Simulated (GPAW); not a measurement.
**Ga2O3: convergence and level of theory in optics**

Settings are changed, step by step, from a base run on Ga2O3.

Calculated with GPAW 26.7.0; DFT, PBE, plane-wave PAW (GPAW data sets), scalar-relativistic, RPA, optical limit.

### 1. Set-up

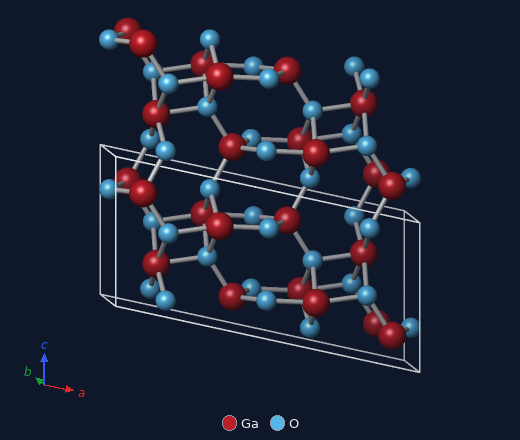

The starting structure, seen slightly off an axis (gallium red, oxygen blue). 1×1×2 cells are drawn. This picture shows the conventional cell, with its axes. Some periodic images of atoms are drawn too.

### 2. Ground state

The self-consistent density comes first; it also tells whether there is a gap, which decides the occupations and the need for a Drude term.

This step: DFT, PBE, plane-wave PAW (GPAW data sets), scalar-relativistic, ground state (GPAW 26.7.0).

gs.py

```python
from ase import Atoms
from ase.dft.bandgap import bandgap
from gpaw import GPAW, PW, FermiDirac

atoms = Atoms(['Ga', 'Ga', 'Ga', 'Ga', 'O', 'O', 'O', 'O', 'O', 'O'],
              cell=[[6.107000000000, -1.518550000000, 0.000000000000],
                    [6.107000000000, 1.518550000000, 0.000000000000],
                    [-1.385988895900, 0.000000000000, 5.630008738000]],
              scaled_positions=[[0.341340000000, 0.341340000000, 0.685980000000],
                                [0.658660000000, 0.658660000000, 0.314020000000],
                                [0.909500000000, 0.909500000000, 0.205400000000],
                                [0.090500000000, 0.090500000000, 0.794600000000],
                                [0.504100000000, 0.504100000000, 0.743400000000],
                                [0.495900000000, 0.495900000000, 0.256600000000],
                                [0.826700000000, 0.826700000000, 0.436800000000],
                                [0.173300000000, 0.173300000000, 0.563200000000],
                                [0.835500000000, 0.835500000000, 0.890200000000],
                                [0.164500000000, 0.164500000000, 0.109800000000]],
              pbc=[True, True, True])
atoms.calc = GPAW(mode=PW(550), xc='PBE', kpts={'size': (8, 8, 4), 'gamma': True},
                  occupations=FermiDirac(0.05), maxiter=150, txt='gs.txt')
print('energy (eV)', atoms.get_potential_energy())
print('Fermi level (eV)', atoms.calc.get_fermi_level())
print('valence electrons', atoms.calc.get_number_of_electrons())
print('gap (eV)', bandgap(atoms.calc, output=None)[0])
print('direct gap (eV)', bandgap(atoms.calc, direct=True, output=None)[0])
atoms.calc.write('gs.gpw')
```

Launch:

```
> OMP_NUM_THREADS=1 python gs.py
```

Numbers of over 12 decimals in the logs are rounded to 6 here.

Log:

```text
__  _  _
 | _ |_)|_||  |
 |__||  | ||/\| - 26.7.0

Versions:
  Python: 3.12.14
  ASE:    3.29.0
  Numpy:  2.5.5
  Scipy:  1.18.1
  Libxc:  7.0.0

Input parameters:
  mode=PW(ecut=550.0),
  kpts=MonkhorstPack(size=(8, 8, 4), gamma=True),
  maxiter=150,
  occupations=Occupations(name='fermi-dirac', width=0.05, fixmagmom=False),
  xc=XC(name='PBE')

Diagonalizing LCAO Hamiltonian
Converting LCAO to pw mode

[...]
|         31 |        14.509 |     0.000 |
|         32 |        16.313 |     0.000 |

Gap: 2.418 eV
Transition (v -> c):
  (s=0, k=77, n=23, [0.50, 0.50, 0.50]) -> (s=0, k=0, n=24, [0.00, 0.00, 0.00])
Direct/indirect transitions are different
Direct gap: 2.448 eV
Transition at: (s=0, k=0, n=23, [0.00, 0.00, 0.00])

--- standard output ---
energy (eV) -59.227774
Fermi level (eV) 6.435715
valence electrons 48.0
gap (eV) 2.418350
direct gap (eV) 2.447973
[key lines of the parts left out:]
Converged in 10 steps
Free energy:     -59.227774
dipole moment: (-0.000310, 0.000000, -0.000161)  # |e|*Ang
```

Wall time 4.2 min (1 thread of Arm Neoverse V1, shared host); peak memory 0.38 GiB.

This step gave:

| Property | Result |
| --- | --- |
| energy | -59.2278 eV |
| Fermi energy | 6.436 eV |
| gap on the k-mesh | 2.418 eV |
| direct gap on the mesh | 2.448 eV |
| electrons | 48 |

There is a gap, 2.42 eV on this mesh (points off the mesh can give less), so no carriers' term is needed.

### 3. Bands for the response

The response needs many more empty bands than the density does.

This step: DFT, PBE, plane-wave PAW (GPAW data sets), scalar-relativistic, bands at fixed density (GPAW 26.7.0).

nscf.py

```python
from ase.dft.bandgap import bandgap
from gpaw import GPAW, FermiDirac

calc = GPAW('gs.gpw').fixed_density(kpts={'size': (9, 9, 5), 'gamma': True}, nbands=69, convergence={'bands': 63},
                                    occupations=FermiDirac(0.001), txt='nscf.txt')
print('gap (eV)', bandgap(calc, output=None)[0])
print('direct gap (eV)', bandgap(calc, direct=True, output=None)[0])
print('top band over the Fermi level (eV)', min(calc.get_eigenvalues(kpt=k)[62] for k in range(len(calc.get_ibz_k_points()))) - calc.get_fermi_level())
calc.write('full.gpw', mode='all')
```

Launch:

```
> OMP_NUM_THREADS=1 python nscf.py
```

Log:

```text
Diagonalizing LCAO Hamiltonian
Converting LCAO to pw mode
convergence criteria:
- Maximum integral of absolute [eigenst]ate change: 4e-08 eV^2 / valence electron
maximum number of iterations: 150

SCF iterations
|iter     |      energy | eigst |  dens |
|iter:   1||             | +3.04 |       |
|iter:   2||             | +1.78 |       |
|iter:   3||             | +0.56 |       |
[...]
|iter:  14||             | -6.78 |       |
|iter:  15||             | -7.16 |       |
|iter:  16||             | -7.49c|       |
SCF steps: 16
  __  _  _
 | _ |_)|_||  |
 |__||  | ||/\| - 26.7.0

Versions:
  Python: 3.12.14
  ASE:    3.29.0
  Numpy:  2.5.5
  Scipy:  1.18.1
  Libxc:  7.0.0

Input parameters:
  mode=PW(ecut=550.0),
  convergence={'bands': 63},
  gpts=array([35, 35, 32]),
  kpts=MonkhorstPack(size=(9, 9, 5), gamma=True),
  maxiter=150,
  nbands=69,
  occupations=Occupations(name='fermi-dirac', width=0.001, fixmagmom=False),
  parallel={},
  xc=XC(name='PBE')

--- standard output ---
gap (eV) 2.421117
direct gap (eV) 2.447973
top band over the Fermi level (eV) 23.102223
```

The job ended after 17 min (1 thread; peak memory 0.75 GiB).

Numbers from this step:

```
gap on the k-mesh : 2.421 eV
```

### 4. Dielectric function, RPA

Local fields let the induced charge screen the field inside the cell, which as a rule lowers ε, most along directions where the density is uneven.

This step: DFT, PBE, plane-wave PAW (GPAW data sets), scalar-relativistic, RPA, optical limit (GPAW 26.7.0).

df.py

```python
from gpaw.response.df import DielectricFunction

df = DielectricFunction('full.gpw', frequencies={'type': 'nonlinear', 'domega0': 0.03, 'omega2': 8},
                        ecut=50,
                        eta=0.12,
                        nbands=63,
                        txt='df.txt')
for direction in ['x', 'y', 'z']:
    df.get_dielectric_function(xc='RPA', direction=direction, filename=f'df_{direction}.csv')
```

Launch:

```
> OMP_NUM_THREADS=1 python df.py
```

Log:

```text
Using integrator: PointIntegrator
NonLinearFrequencyDescriptor(from 0.000 to 45.517 eV, 453 points)
Nonperiodic BCs:  [False False False]
Using integrator: PointIntegrator
NonLinearFrequencyDescriptor(from 0.000 to 45.517 eV, 453 points)
Nonperiodic BCs:  [False False False]

Calculating chi0 body with:
    Ground state adapter containing:
    Number of spins: 1
    Number of kpoints: 405
    Number of irreducible kpoints: 115
    Number of completely occupied states: 24
    Number of partially occupied states: 24

    Linear response parametrization:
    q_c: [0.0, 0.0, 0.0]
[...]
Calculating chi0 optical extensions with:
    Ground state adapter containing:
    Number of spins: 1
    Number of kpoints: 405
    Number of irreducible kpoints: 115
    Number of completely occupied states: 24
    Number of partially occupied states: 24

    Linear response parametrization:
    Number of frequency points: 453
    Planewave cutoff: 50.0
    Number of bands: 63
    Number of planewaves: 83
    Broadening (eta): 0.12
Integrating chi0 head and wings.

Symmetries of q_c:
    Direct symmetries (Uq -> q): 4
    Indirect symmetries (TUq -> q): 0
In total 4 allowed symmetries.

115 groups of equivalent kpoints. 71.604938% reduction.

Integral kind: spectral function wings
```

Elapsed: 3.3 min, on 1 thread; peak memory 0.43 GiB.

This step gave:

* electronic dielectric constant ε∞, mean over x, y and z (by symmetry where fewer were run): 3.775

Sum at mesh points, not converged in k; values under the direct gap are tails of Lorentzian lines. Table of Im ε by photon energy; read off at these points:

| photon energy (eV) | E ∥ x | E ∥ y | E ∥ z |
| --- | --- | --- | --- |
| 0.00 | 0 | 0 | 0 |
| 0.50 | 0.00678 | 0.00571 | 0.00765 |
| 1.00 | 0.0147 | 0.0120 | 0.0169 |
| 1.50 | 0.0261 | 0.0200 | 0.0314 |
| 2.00 | 0.0493 | 0.0315 | 0.0702 |
| 2.50 | 0.185 | 0.0532 | 0.445 |
| 3.00 | 0.466 | 0.151 | 0.470 |
| 3.50 | 1.19 | 0.568 | 0.856 |
| 3.89 | 1.33 | 0.904 | 1.26 |
| 4.00 | 1.22 | 0.865 | 1.14 |
| 4.50 | 1.08 | 1.16 | 1.48 |
| 5.00 | 1.63 | 1.67 | 1.53 |
| 5.12 | 1.70 | 1.70 | 1.47 |
| 5.50 | 1.44 | 1.72 | 1.51 |
| 6.00 | 1.71 | 1.89 | 1.74 |
| 6.50 | 2.05 | 2.25 | 2.16 |
| 6.93 | 2.79 | 2.29 | 3.12 |
| 7.00 | 2.73 | 2.34 | 3.14 |
| 7.44 | 2.95 | 2.63 | 4.44 |
| 7.50 | 2.89 | 2.67 | 4.52 |
| 8.00 | 2.71 | 3.18 | 3.52 |
| 8.50 | 3.15 | 3.45 | 2.97 |
| 8.89 | 3.30 | 3.93 | 3.05 |
| 9.00 | 3.25 | 3.96 | 3.03 |
| 9.50 | 3.23 | 4.30 | 3.27 |
| 10.00 | 3.14 | 4.36 | 3.21 |
| 10.50 | 3.04 | 5.04 | 3.06 |
| 11.00 | 2.82 | 3.72 | 2.47 |
| 11.50 | 2.60 | 2.90 | 2.59 |
| 12.00 | 2.41 | 2.84 | 2.47 |
| 12.50 | 2.57 | 3.37 | 2.56 |
| 13.00 | 2.53 | 2.91 | 2.57 |
| 13.50 | 2.55 | 2.74 | 2.71 |

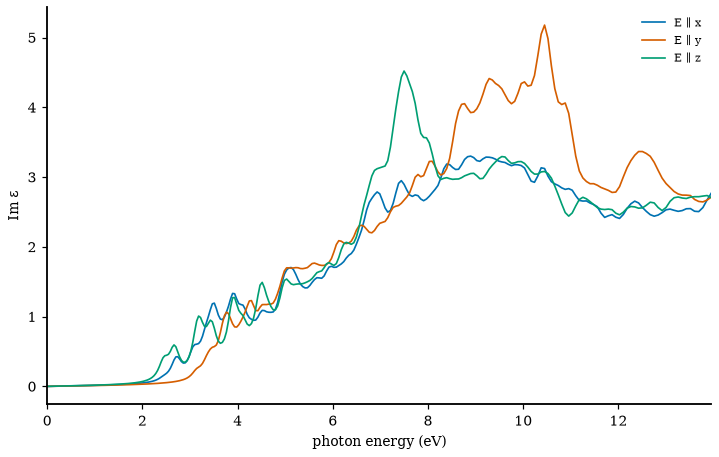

Im ε, plotted against photon energy.

The Im ε (E ∥ x) has its highest peak at 8.89 eV. 

### 5. Scissors of 2 eV

The gap is opened by hand; the transitions move up and the static response falls.

Changes to df.py since step 4:

```diff
@@ -6,2 +6,3 @@
                         nbands=63,
+                        eshift=2,
                         txt='df.txt')
```

Launch:

```
> OMP_NUM_THREADS=1 python df.py
```

Log:

```text
Using integrator: PointIntegrator
NonLinearFrequencyDescriptor(from 0.000 to 45.517 eV, 453 points)
Nonperiodic BCs:  [False False False]
Using integrator: PointIntegrator
NonLinearFrequencyDescriptor(from 0.000 to 45.517 eV, 453 points)
Nonperiodic BCs:  [False False False]

Calculating chi0 body with:
    Ground state adapter containing:
    Number of spins: 1
    Number of kpoints: 405
    Number of irreducible kpoints: 115
    Number of completely occupied states: 24
    Number of partially occupied states: 24

    Linear response parametrization:
    q_c: [0.0, 0.0, 0.0]
[...]
Calculating chi0 optical extensions with:
    Ground state adapter containing:
    Number of spins: 1
    Number of kpoints: 405
    Number of irreducible kpoints: 115
    Number of completely occupied states: 24
    Number of partially occupied states: 24

    Linear response parametrization:
    Number of frequency points: 453
    Planewave cutoff: 50.0
    Number of bands: 63
    Number of planewaves: 83
    Broadening (eta): 0.12
Integrating chi0 head and wings.

Symmetries of q_c:
    Direct symmetries (Uq -> q): 4
    Indirect symmetries (TUq -> q): 0
In total 4 allowed symmetries.

115 groups of equivalent kpoints. 71.604938% reduction.

Integral kind: spectral function wings
```

Elapsed: 3.1 min, on 1 thread; peak memory 0.43 GiB.

This step gave:

| Quantity | Value |
| --- | --- |
| electronic dielectric constant ε∞, mean over x, y and z (by symmetry where fewer were run) | 3.256 |

The runs together, line E ∥ x. Table of Im ε, E ∥ x by photon energy; read off at these points:

| photon energy (eV) | base run | scissors of 2 eV |
| --- | --- | --- |
| 0.00 | 0 | 0 |
| 0.50 | 0.00678 | 0.00259 |
| 1.00 | 0.0147 | 0.00532 |
| 1.50 | 0.0261 | 0.00836 |
| 2.00 | 0.0493 | 0.0119 |
| 2.50 | 0.185 | 0.0165 |
| 3.00 | 0.466 | 0.0228 |
| 3.50 | 1.19 | 0.0330 |
| 3.89 | 1.33 | 0.0480 |
| 4.00 | 1.22 | 0.0552 |
| 4.50 | 1.08 | 0.191 |
| 5.00 | 1.63 | 0.470 |
| 5.12 | 1.70 | 0.609 |
| 5.50 | 1.44 | 1.18 |
| 6.00 | 1.71 | 1.23 |
| 6.50 | 2.05 | 1.08 |
| 6.93 | 2.79 | 1.48 |
| 7.00 | 2.73 | 1.63 |
| 7.44 | 2.95 | 1.41 |
| 7.50 | 2.89 | 1.44 |
| 8.00 | 2.71 | 1.71 |
| 8.50 | 3.15 | 2.05 |
| 8.89 | 3.30 | 2.76 |
| 9.00 | 3.25 | 2.73 |
| 9.50 | 3.23 | 2.89 |
| 10.00 | 3.14 | 2.71 |
| 10.50 | 3.04 | 3.15 |
| 10.88 | 2.82 | 3.31 |
| 11.00 | 2.82 | 3.26 |
| 11.50 | 2.60 | 3.24 |
| 12.00 | 2.41 | 3.15 |
| 12.50 | 2.57 | 3.05 |
| 13.00 | 2.53 | 2.84 |
| 13.50 | 2.55 | 2.61 |

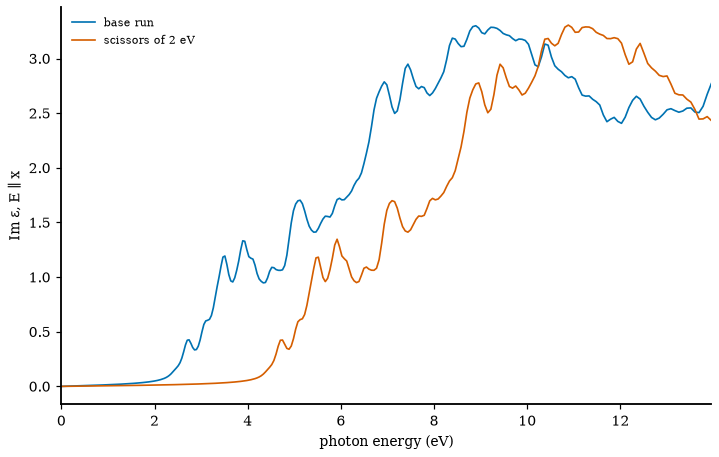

Im ε, E ∥ x, plotted against photon energy.

ε∞ goes from 3.78 to 3.26, at about the same cost with the bands' step included (this step alone took 3.1 min, against 3.3 min).

### 6. Scissors of 3 eV

Changes to df.py since step 5:

```diff
@@ -6,3 +6,3 @@
                         nbands=63,
-                        eshift=2,
+                        eshift=3,
                         txt='df.txt')
```

Launch:

```
> OMP_NUM_THREADS=1 python df.py
```

Log:

```text
Using integrator: PointIntegrator
NonLinearFrequencyDescriptor(from 0.000 to 45.517 eV, 453 points)
Nonperiodic BCs:  [False False False]
Using integrator: PointIntegrator
NonLinearFrequencyDescriptor(from 0.000 to 45.517 eV, 453 points)
Nonperiodic BCs:  [False False False]

Calculating chi0 body with:
    Ground state adapter containing:
    Number of spins: 1
    Number of kpoints: 405
    Number of irreducible kpoints: 115
    Number of completely occupied states: 24
    Number of partially occupied states: 24

    Linear response parametrization:
    q_c: [0.0, 0.0, 0.0]
[...]
Calculating chi0 optical extensions with:
    Ground state adapter containing:
    Number of spins: 1
    Number of kpoints: 405
    Number of irreducible kpoints: 115
    Number of completely occupied states: 24
    Number of partially occupied states: 24

    Linear response parametrization:
    Number of frequency points: 453
    Planewave cutoff: 50.0
    Number of bands: 63
    Number of planewaves: 83
    Broadening (eta): 0.12
Integrating chi0 head and wings.

Symmetries of q_c:
    Direct symmetries (Uq -> q): 4
    Indirect symmetries (TUq -> q): 0
In total 4 allowed symmetries.

115 groups of equivalent kpoints. 71.604938% reduction.

Integral kind: spectral function wings
```

It took 3.2 min on 1 thread; peak memory 0.43 GiB.

Numbers from this step:

| Property | Result |
| --- | --- |
| electronic dielectric constant ε∞, mean over x, y and z (by symmetry where fewer were run) | 3.072 |

The runs together, line E ∥ x. Im ε, E ∥ x against photon energy; read off at these points:

| photon energy (eV) | base run | scissors of 3 eV |
| --- | --- | --- |
| 0.0 | 0 | 0 |
| 1.0 | 0.0147 | 0.00374 |
| 2.0 | 0.0493 | 0.00809 |
| 3.0 | 0.466 | 0.0141 |
| 4.0 | 1.22 | 0.0245 |
| 5.0 | 1.63 | 0.0565 |
| 5.1 | 1.70 | 0.0655 |
| 6.0 | 1.71 | 0.472 |
| 7.0 | 2.73 | 1.23 |
| 7.4 | 2.92 | 0.977 |
| 8.0 | 2.71 | 1.63 |
| 9.0 | 3.25 | 1.71 |
| 10.0 | 3.14 | 2.73 |
| 11.0 | 2.82 | 2.71 |
| 11.9 | 2.45 | 3.30 |
| 12.0 | 2.41 | 3.26 |
| 13.0 | 2.53 | 3.16 |

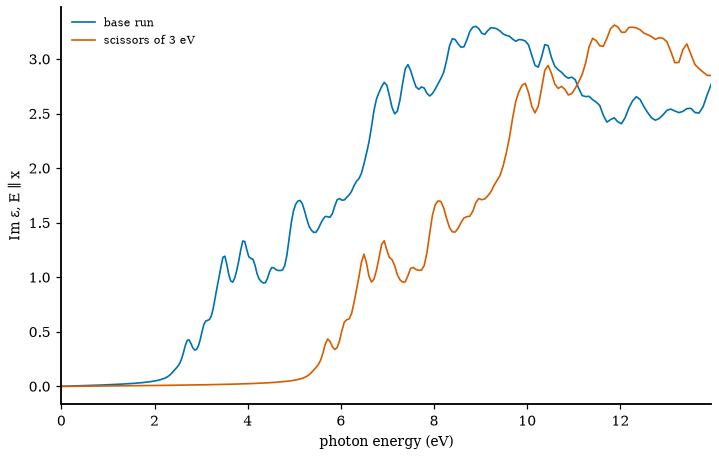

Im ε, E ∥ x against photon energy.

ε∞ goes from 3.78 to 3.07, at about the same cost with the bands' step included (this step alone took 3.2 min, against 3.3 min).

### 7. ALDA kernel

ALDA on top of RPA lets exchange and correlation respond too.

This step: DFT, PBE, plane-wave PAW (GPAW data sets), scalar-relativistic, linear-response TDDFT with the ALDA kernel, optical limit (GPAW 26.7.0).

df.py

```python
from gpaw.response.df import DielectricFunction

df = DielectricFunction('full.gpw', frequencies={'type': 'nonlinear', 'domega0': 0.03, 'omega2': 8},
                        ecut=50,
                        eta=0.12,
                        nbands=63,
                        txt='df.txt')
for direction in ['x', 'y', 'z']:
    df.get_dielectric_function(xc='ALDA', direction=direction, filename=f'df_{direction}.csv')
```

Launch:

```
> OMP_NUM_THREADS=1 python df.py
```

Log:

```text
Using integrator: PointIntegrator
NonLinearFrequencyDescriptor(from 0.000 to 45.517 eV, 453 points)
Nonperiodic BCs:  [False False False]
Using integrator: PointIntegrator
NonLinearFrequencyDescriptor(from 0.000 to 45.517 eV, 453 points)
Nonperiodic BCs:  [False False False]

Calculating chi0 body with:
    Ground state adapter containing:
    Number of spins: 1
    Number of kpoints: 405
    Number of irreducible kpoints: 115
    Number of completely occupied states: 24
    Number of partially occupied states: 24

    Linear response parametrization:
    q_c: [0.0, 0.0, 0.0]
[...]
Calculating chi0 optical extensions with:
    Ground state adapter containing:
    Number of spins: 1
    Number of kpoints: 405
    Number of irreducible kpoints: 115
    Number of completely occupied states: 24
    Number of partially occupied states: 24

    Linear response parametrization:
    Number of frequency points: 453
    Planewave cutoff: 50.0
    Number of bands: 63
    Number of planewaves: 83
    Broadening (eta): 0.12
Integrating chi0 head and wings.

Symmetries of q_c:
    Direct symmetries (Uq -> q): 4
    Indirect symmetries (TUq -> q): 0
In total 4 allowed symmetries.

115 groups of equivalent kpoints. 71.604938% reduction.

Integral kind: spectral function wings
```

Run time: 3.8 min. Hardware: 1 thread; peak memory 0.88 GiB.

Read-outs, printed or worked out from the files:

* electronic dielectric constant ε∞, mean over x, y and z (by symmetry where fewer were run): 3.813

The runs together, line E ∥ x. The Im ε, E ∥ x by photon energy; read off at these points:

| photon energy (eV) | base run | ALDA kernel |
| --- | --- | --- |
| 0.0 | 0 | 0 |
| 1.0 | 0.0147 | 0.0148 |
| 2.0 | 0.0493 | 0.0495 |
| 3.0 | 0.466 | 0.468 |
| 4.0 | 1.22 | 1.22 |
| 5.0 | 1.63 | 1.63 |
| 5.1 | 1.70 | 1.70 |
| 6.0 | 1.71 | 1.71 |
| 7.0 | 2.73 | 2.73 |
| 7.4 | 2.92 | 2.91 |
| 8.0 | 2.71 | 2.75 |
| 9.0 | 3.25 | 3.38 |
| 9.3 | 3.28 | 3.44 |
| 10.0 | 3.14 | 3.24 |
| 11.0 | 2.82 | 2.91 |
| 12.0 | 2.41 | 2.51 |
| 13.0 | 2.53 | 2.66 |

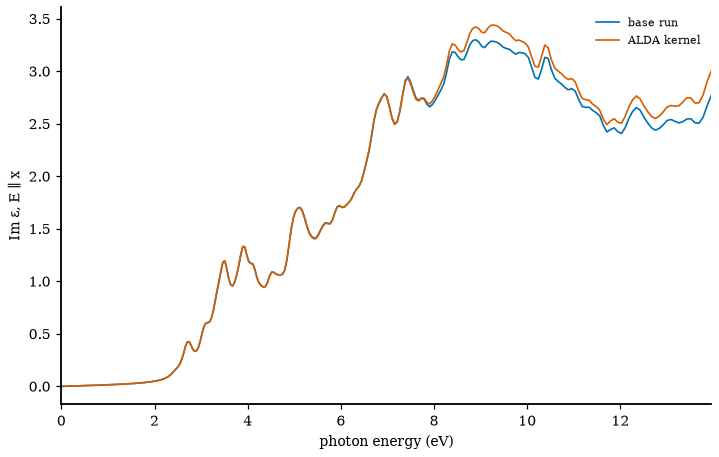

Im ε, E ∥ x against photon energy.

ε∞ goes from 3.78 to 3.81, at about the same cost with the bands' step included (this step alone took 3.8 min, against 3.3 min).

### 8. ALDA kernel with scissors of 0.5 eV

Changes to df.py since step 7:

```diff
@@ -6,2 +6,3 @@
                         nbands=63,
+                        eshift=0.5,
                         txt='df.txt')
```

Launch:

```
> OMP_NUM_THREADS=1 python df.py
```

Log:

```text
Using integrator: PointIntegrator
NonLinearFrequencyDescriptor(from 0.000 to 45.517 eV, 453 points)
Nonperiodic BCs:  [False False False]
Using integrator: PointIntegrator
NonLinearFrequencyDescriptor(from 0.000 to 45.517 eV, 453 points)
Nonperiodic BCs:  [False False False]

Calculating chi0 body with:
    Ground state adapter containing:
    Number of spins: 1
    Number of kpoints: 405
    Number of irreducible kpoints: 115
    Number of completely occupied states: 24
    Number of partially occupied states: 24

    Linear response parametrization:
    q_c: [0.0, 0.0, 0.0]
[...]
Calculating chi0 optical extensions with:
    Ground state adapter containing:
    Number of spins: 1
    Number of kpoints: 405
    Number of irreducible kpoints: 115
    Number of completely occupied states: 24
    Number of partially occupied states: 24

    Linear response parametrization:
    Number of frequency points: 453
    Planewave cutoff: 50.0
    Number of bands: 63
    Number of planewaves: 83
    Broadening (eta): 0.12
Integrating chi0 head and wings.

Symmetries of q_c:
    Direct symmetries (Uq -> q): 4
    Indirect symmetries (TUq -> q): 0
In total 4 allowed symmetries.

115 groups of equivalent kpoints. 71.604938% reduction.

Integral kind: spectral function wings
```

It took 3.8 min on 1 thread; peak memory 0.88 GiB.

This step gave:

| Item | Value |
| --- | --- |
| electronic dielectric constant ε∞, mean over x, y and z (by symmetry where fewer were run) | 3.655 |

[end of part 1 of 2]

[Machine, clock and banner lines and Python warnings are left out of the logs.]

[Logs are printed without paths, hosts, clocks, repeated set-up lines and the standing remarks that a program may print on its own settings, such as how far it seeks lower states.]

[Hosts, paths, dates, database ids (printed as entryN), source tags and the programs' standing remarks are cut or masked in the printed files.]
